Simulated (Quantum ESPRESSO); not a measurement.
# Collinear magnetic orders of CoTe2 (Mattagamite) with Quantum ESPRESSO, part 2 of 2

Does CoTe2 (Mattagamite) prefer parallel or opposed moments, or none?

Quantum ESPRESSO 7.5; PBE with U = 2.1 eV on Co d (ortho-atomic projectors); plane waves with GBRV 1.5 PBE potentials, no spin-orbit coupling.

So far, absolute magnetization (μB): step 2 (start 1: ferro ++) 2.69.

The database entry behind the starting cell is an old determination (1938), so it need not match the best structure at ambient conditions.

## Step 3: Start 2: antiferro +−

File pw.in:

```
&CONTROL
  calculation = 'scf'
  prefix = 'pwscf'
  outdir = './tmp'
  pseudo_dir = './pseudo'
  disk_io = 'nowf'
  tprnfor = .true.
  tstress = .true.
/
&SYSTEM
  ibrav = 0
  nat = 6
  ntyp = 3
  ecutwfc = 40
  ecutrho = 280
  nbnd = 39
  occupations = 'smearing'
  smearing = 'fd'
  degauss = 0.00734986
  nspin = 2
  starting_magnetization(1) = 0.1765
  starting_magnetization(2) = -0.1765
  starting_magnetization(3) = 0
/
&ELECTRONS
  conv_thr = 1.2d-08
  electron_maxstep = 150
  mixing_beta = 0.3
/
ATOMIC_SPECIES
Co1    58.9332 co_pbe_v1.2.uspp.F.UPF
Co2    58.9332 co_pbe_v1.2.uspp.F.UPF
Te    127.6000 te_pbe_v1.uspp.F.UPF
CELL_PARAMETERS angstrom
   5.3010000000    0.0000000000    0.0000000000
   0.0000000000    6.2980000000    0.0000000000
   0.0000000000    0.0000000000    3.8820000000
ATOMIC_POSITIONS crystal
Co1     0.0000000000    0.0000000000    0.0000000000
Co2     0.5000000000    0.5000000000    0.5000000000
Te      0.2200000000    0.3600000000    0.0000000000
Te      0.2800000000    0.8600000000    0.5000000000
Te      0.7800000000    0.6400000000    0.0000000000
Te      0.7200000000    0.1400000000    0.5000000000
K_POINTS automatic
6 6 6 0 0 0
HUBBARD {ortho-atomic}
U Co1-3d 2.1000
U Co2-3d 2.1000
```

The run is started by

```sh
$ OMP_NUM_THREADS=1 mpirun -n 4 pw.x -nk 4 -in pw.in > pw.out
```

Output:

```text
[banner, memory and clock lines left out]
Program PWSCF v.7.5 starts

     Message from routine setup:
     using ibrav=0 with symmetry is DISCOURAGED, use correct ibrav instead

     bravais-lattice index     =            0
     lattice parameter (alat)  =      10.0174  a.u.
     unit-cell volume          =     874.6063 (a.u.)^3
     number of atoms/cell      =            6
     number of atomic types    =            3
     number of electrons       =        58.00
     number of Kohn-Sham states=           39
     kinetic-energy cutoff     =      40.0000  Ry
     charge density cutoff     =     280.0000  Ry
     scf convergence threshold =      1.2E-08
     mixing beta               =       0.3000
     number of iterations used =            8  plain     mixing
     Exchange-correlation= SLA  PW   PBE  PBE
                           (   1   4   3   4   0   0   0)
     Hubbard projectors: ortho-atomic
     Hubbard parameters of DFT+U (Dudarev formulation) in eV:
     U(Co1-3d) =  2.1000
     U(Co2-3d) =  2.1000

     Internal variables: lda_plus_u =T, lda_plus_u_kind = 0

     Internal variables: orbital_resolved =F, hub_pot_fix =F, apply_U = F

     celldm(1)=  10.017438  celldm(2)=   0.000000  celldm(3)=   0.000000
     celldm(4)=   0.000000  celldm(5)=   0.000000  celldm(6)=   0.000000

     crystal axes: (cart. coord. in units of alat)
               a(1) = (   1.000000   0.000000   0.000000 )
               a(2) = (   0.000000   1.188078   0.000000 )
               a(3) = (   0.000000   0.000000   0.732315 )

     reciprocal axes: (cart. coord. in units 2 pi/alat)
               b(1) = (  1.000000  0.000000  0.000000 )
               b(2) = (  0.000000  0.841696  0.000000 )
               b(3) = (  0.000000  0.000000  1.365533 )

     PseudoPot. # 1 for Co read from file:
     co_pbe_v1.2.uspp.F.UPF
     Pseudo is Ultrasoft + core correction, Zval = 17.0

     PseudoPot. # 2 for Co read from file:
     co_pbe_v1.2.uspp.F.UPF
     Pseudo is Ultrasoft + core correction, Zval = 17.0

     PseudoPot. # 3 for Te read from file:
     te_pbe_v1.uspp.F.UPF
     Pseudo is Ultrasoft + core correction, Zval =  6.0

     atomic species   valence    mass     pseudopotential
     Co1              17.00    58.93320     Co( 1.00)
     Co2              17.00    58.93320     Co( 1.00)
     Te                6.00   127.60000     Te( 1.00)

     Starting magnetic structure
     atomic species   magnetization
     Co1             0.176
     Co2            -0.176
     Te              0.000

      4 Sym. Ops., with inversion, found

   Cartesian axes

     site n.     atom                  positions (alat units)
         1        Co1    tau(   1) = (   0.0000000   0.0000000   0.0000000  )
         2        Co2    tau(   2) = (   0.5000000   0.5940389   0.3661573  )
         3        Te     tau(   3) = (   0.2200000   0.4277080   0.0000000  )
         4        Te     tau(   4) = (   0.2800000   1.0217468   0.3661573  )
         5        Te     tau(   5) = (   0.7800000   0.7603697   0.0000000  )
         6        Te     tau(   6) = (   0.7200000   0.1663309   0.3661573  )

     number of k points=    80  Fermi-Dirac smearing, width (Ry)=  0.0073
                       cart. coord. in units 2pi/alat
        k(    1) = (   0.0000000   0.0000000   0.0000000), wk =   0.0046296
        k(    2) = (   0.0000000   0.0000000   0.2275889), wk =   0.0092593
        k(    3) = (   0.0000000   0.0000000   0.4551777), wk =   0.0092593
        k(    4) = (   0.0000000   0.0000000  -0.6827666), wk =   0.0046296
        k(    5) = (   0.0000000   0.1402826   0.0000000), wk =   0.0092593
        [... 75 further k-points ...]

     Dense  grid:    69181 G-vectors     FFT dimensions: (  54,  64,  40)

     Smooth grid:    29823 G-vectors     FFT dimensions: (  45,  48,  30)

     Check: negative core charge=   -0.000006
     Generating pointlists ...
     new r_m :   0.1984 (alat units)  1.9875 (a.u.) for type    1
     new r_m :   0.1984 (alat units)  1.9875 (a.u.) for type    2
     new r_m :   0.1984 (alat units)  1.9875 (a.u.) for type    3

     Initial potential from superposition of free atoms

     starting charge      55.9991, renormalised to      58.0000

     STARTING HUBBARD OCCUPATIONS:

     =================== HUBBARD OCCUPATIONS ===================
     ------------------------ ATOM    1 ------------------------
     Tr[ns(  1)] (up, down, total) =   5.00000  2.00000  7.00000
     Atomic magnetic moment for atom   1 =   3.00000
     [... lines left out ...]
     ------------------------ ATOM    2 ------------------------
     Tr[ns(  2)] (up, down, total) =   2.00000  5.00000  7.00000
     Atomic magnetic moment for atom   2 =  -3.00000
     [... lines left out ...]
     Number of occupied Hubbard levels =   14.0000

     Atomic wfc used for Hubbard projectors are orthogonalized

     Starting wfcs are   42 randomized atomic wfcs

     Self-consistent Calculation

     iteration #  1     ecut=    40.00 Ry     beta= 0.30
     Davidson diagonalization with overlap
     ethr =  1.00E-02,  avg # of iterations =  4.7

     =================== HUBBARD OCCUPATIONS ===================
     ------------------------ ATOM    1 ------------------------
     Tr[ns(  1)] (up, down, total) =   4.23237  0.73694  4.96931
     Atomic magnetic moment for atom   1 =   3.49544
     [... lines left out ...]
     ------------------------ ATOM    2 ------------------------
     Tr[ns(  2)] (up, down, total) =   0.73639  4.23277  4.96916
     Atomic magnetic moment for atom   2 =  -3.49638
     [... lines left out ...]
     Number of occupied Hubbard levels =    9.9385

     total energy              =    -696.97090737 Ry
     estimated scf accuracy    <      15.89205741 Ry

     total magnetization       =    -0.00 Bohr mag/cell
     absolute magnetization    =     7.27 Bohr mag/cell

     iteration #  2     ecut=    40.00 Ry     beta= 0.30
     Davidson diagonalization with overlap
     ethr =  1.00E-02,  avg # of iterations =  3.0

     total energy              =    -701.59230587 Ry
     estimated scf accuracy    <      24.57064692 Ry

     total magnetization       =     0.00 Bohr mag/cell
     absolute magnetization    =     0.39 Bohr mag/cell

     [... further iterations left out ...]

     iteration # 24     ecut=    40.00 Ry     beta= 0.30
     Davidson diagonalization with overlap
     ethr =  2.02E-10,  avg # of iterations =  1.7

     total energy              =    -702.81866541 Ry
     estimated scf accuracy    <       0.00000002 Ry

     total magnetization       =     0.00 Bohr mag/cell
     absolute magnetization    =     2.20 Bohr mag/cell

     iteration # 25     ecut=    40.00 Ry     beta= 0.30
     Davidson diagonalization with overlap
     ethr =  3.93E-11,  avg # of iterations =  2.0

     Magnetic moment per site  (integrated on atomic sphere of radius R)
     atom   1 (R=0.198)  charge= 15.7908  magn=  0.9167
     atom   2 (R=0.198)  charge= 15.7908  magn= -0.9146
     atom   3 (R=0.198)  charge=  2.7155  magn=  0.0068
     atom   4 (R=0.198)  charge=  2.7155  magn= -0.0068
     atom   5 (R=0.198)  charge=  2.7155  magn=  0.0068
     atom   6 (R=0.198)  charge=  2.7155  magn= -0.0068

     End of self-consistent calculation

     =================== HUBBARD OCCUPATIONS ===================
     ------------------------ ATOM    1 ------------------------
     Tr[ns(  1)] (up, down, total) =   4.44224  3.52862  7.97086
     Atomic magnetic moment for atom   1 =   0.91362
     [... lines left out ...]
     ------------------------ ATOM    2 ------------------------
     Tr[ns(  2)] (up, down, total) =   3.52972  4.44127  7.97099
     Atomic magnetic moment for atom   2 =  -0.91154
     [... lines left out ...]
     Number of occupied Hubbard levels =   15.9419

     Number of k-points >= 100: set verbosity='high' to print the bands.

     the Fermi energy is    10.6520 ev

!    total energy              =    -702.81866544 Ry
     estimated scf accuracy    <          6.3E-09 Ry
     smearing contrib. (-TS)   =      -0.00860299 Ry
     internal energy E=F+TS    =    -702.81006245 Ry

     The total energy is F=E-TS. E is the sum of the following terms:
     one-electron contribution =    -538.11802299 Ry
     hartree contribution      =     296.57376577 Ry
     xc contribution           =    -123.52673829 Ry
     ewald contribution        =    -337.92943714 Ry
     Hubbard energy            =       0.19037020 Ry

     total magnetization       =     0.00 Bohr mag/cell
     absolute magnetization    =     2.20 Bohr mag/cell

     convergence has been achieved in  25 iterations

     Forces acting on atoms (cartesian axes, Ry/au):

     atom    1 type  1   force =     0.00000000    0.00000000    0.00000000
     atom    2 type  2   force =     0.00000000    0.00000000    0.00000000
     atom    3 type  3   force =    -0.00076029    0.00616475    0.00000000
     atom    4 type  3   force =     0.00080428    0.00611328   -0.00000000
     atom    5 type  3   force =     0.00076029   -0.00616475    0.00000000
     atom    6 type  3   force =    -0.00080428   -0.00611328   -0.00000000

     Total force =     0.012377     Total SCF correction =     0.000027

     Computing stress (Cartesian axis) and pressure

          total   stress  (Ry/bohr**3)                   (kbar)     P=       42.03
   0.00028196   0.00000012   0.00000000           41.48        0.02        0.00
   0.00000012   0.00023587   0.00000000            0.02       34.70        0.00
   0.00000000   0.00000000   0.00033929            0.00        0.00       49.91
```

It took 4.1 min on 4 MPI ranks of Arm Neoverse V2, shared host; peak memory 1.1 GiB; 17 min of CPU time.

Spin moment in the atom's sphere by atom:

| atom | spin moment in the atom's sphere (μB) |
| --- | --- |
| Co1 | 0.917 |
| Co2 | -0.915 |
| Te3 | 0.007 |
| Te4 | -0.007 |
| Te5 | 0.007 |
| Te6 | -0.007 |

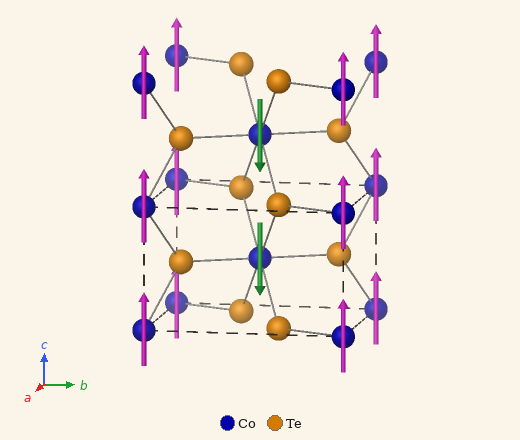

Spin moment in the atom's sphere as arrows, the longest 0.917 μB. Up and down stand for the sign. Arrows give size and sign along the axis of quantisation, drawn up and down the page. The two directions have two colours. 1×1×2 cells are drawn. Some periodic images of atoms are drawn too.

Read from the output:

```
smearing term TS       : 0.1170 eV
pressure               : 4.203 GPa
magnetization          : 0 μB
absolute magnetization : 2.204 μB
final state            : antiferromagnetic
```

## Step 4: Run 3 (no spin polarisation)

pw.in, as its differences from that of step 3:

```diff
@@ -12,3 +12,3 @@
   nat = 6
-  ntyp = 3
+  ntyp = 2
   ecutwfc = 40
@@ -19,6 +19,2 @@
   degauss = 0.00734986
-  nspin = 2
-  starting_magnetization(1) = 0.1765
-  starting_magnetization(2) = -0.1765
-  starting_magnetization(3) = 0
 /
@@ -30,4 +26,3 @@
 ATOMIC_SPECIES
-Co1    58.9332 co_pbe_v1.2.uspp.F.UPF
-Co2    58.9332 co_pbe_v1.2.uspp.F.UPF
+Co     58.9332 co_pbe_v1.2.uspp.F.UPF
 Te    127.6000 te_pbe_v1.uspp.F.UPF
@@ -38,4 +33,4 @@
 ATOMIC_POSITIONS crystal
-Co1     0.0000000000    0.0000000000    0.0000000000
-Co2     0.5000000000    0.5000000000    0.5000000000
+Co      0.0000000000    0.0000000000    0.0000000000
+Co      0.5000000000    0.5000000000    0.5000000000
 Te      0.2200000000    0.3600000000    0.0000000000
@@ -47,3 +42,2 @@
 HUBBARD {ortho-atomic}
-U Co1-3d 2.1000
-U Co2-3d 2.1000
+U Co-3d 2.1000
```

Output:

```text
     [... lines left out ...]
Program PWSCF v.7.5 starts
     [... lines left out ...]
     number of atoms/cell      =            6
     [... lines left out ...]
     number of electrons       =        58.00
     number of Kohn-Sham states=           39
     kinetic-energy cutoff     =      40.0000  Ry
     charge density cutoff     =     280.0000  Ry
     scf convergence threshold =      1.2E-08
     [... lines left out ...]
      8 Sym. Ops., with inversion, found ( 4 have fractional translation)
     [... lines left out ...]
     number of k points=    64  Fermi-Dirac smearing, width (Ry)=  0.0073
     [... lines left out ...]
     iteration # 23     ecut=    40.00 Ry     beta= 0.30
     [... lines left out ...]
     Tr[ns(  1)] =   8.02319
     [... lines left out ...]
     Tr[ns(  2)] =   8.02319
     [... lines left out ...]
     the Fermi energy is    10.6884 ev
!    total energy              =    -702.81150293 Ry
     estimated scf accuracy    <          4.2E-10 Ry
     smearing contrib. (-TS)   =      -0.01187817 Ry
     [... lines left out ...]
     convergence has been achieved in  23 iterations
     [... lines left out ...]
     Total force =     0.025579     Total SCF correction =     0.000003
     [... lines left out ...]
          total   stress  (Ry/bohr**3)                   (kbar)     P=       26.17
     [... lines left out ...]
```

Run time: 95 s. Hardware: 4 MPI ranks; peak memory 0.72 GiB; 6.3 min of CPU time.

This step gave:

```yaml
smearing_term_ts: 0.1616 eV
pressure: 2.617 GPa
final_state: non-magnetic (no spin polarisation)
```

## Step 5: The states side by side

An order is kept where moments of 0.15 μB or more survive with the typed signs; meshes match where a doubled cell samples the same k points as the first cell.

Orders:

| start | final state | typed order kept | energy over the lowest (meV a seeded atom) | largest site moment (μB) | net moment (μB a cell of the first run) | mesh matched | CPU time (s) |
| --- | --- | --- | --- | --- | --- | --- | --- |
| ferro ++ | ferromagnetic | yes | 0 | 1.113 | 1.989 | yes | 861.9 |
| antiferro +- | antiferromagnetic | yes | 91.8 | 0.9167 | 0.002117 | yes | 990.5 |
| no spin polarisation | non-magnetic | - | 140.5 | 0 | 0 | yes | 380.3 |

## Step 6: Occupations of the corrected shells in the lowest state

Occupations of the Hubbard shells:

| block | type | shell | spin | electrons | occupation numbers |
| --- | --- | --- | --- | --- | --- |
| 1 | Co | 3d | up | 4.526 | 0.828 0.851 0.943 0.945 0.959 |
| 1 | Co | 3d | down | 3.425 | 0.336 0.401 0.874 0.875 0.939 |
| 2 | Co | 3d | up | 4.526 | 0.828 0.851 0.943 0.945 0.959 |
| 2 | Co | 3d | down | 3.425 | 0.336 0.401 0.874 0.875 0.939 |

## Step 7: Summary of results

```
lowest state found                       : ferromagnetic (from ferro ++)
largest site moment                      : 1.11 μB
next state with moments                  : antiferromagnetic, 91.8 meV a seeded atom higher
state without moments (under the same U) : 141 meV a seeded atom higher
```

What this shows: Under a U the spinless run pays the Hubbard penalty of a partly filled shell, so its energy overstates what forming the moments gains. The smearing terms TS of the orders run from 35 to 59 meV a seeded atom, so the differences would change at a smaller width: an order with a larger TS is lowered more by the smearing. Only these 3 starts were compared; other wavevectors, canted and longer-period orders were not. Energies are free energies at an electronic temperature of 1160 K, which lowers moments and differences where the moments are itinerant. In another run degenerate orbitals of a corrected shell are partly filled, so under the U its energy may be too high.

[Logs and program files are shortened in this print: banners, set-up blocks, solver, clock and traceback lines can be left out without a mark of their own.]

[Logs are printed without paths, hosts, clocks, repeated set-up lines and the standing remarks that a program may print on its own settings, such as how far it seeks lower states.]

[Hosts, paths, dates, database ids (printed as entryN), source tags and the programs' standing remarks are cut or masked in the printed files.]

[Where a cell is said to come from a database of computed structures, the database is the Materials Project.]
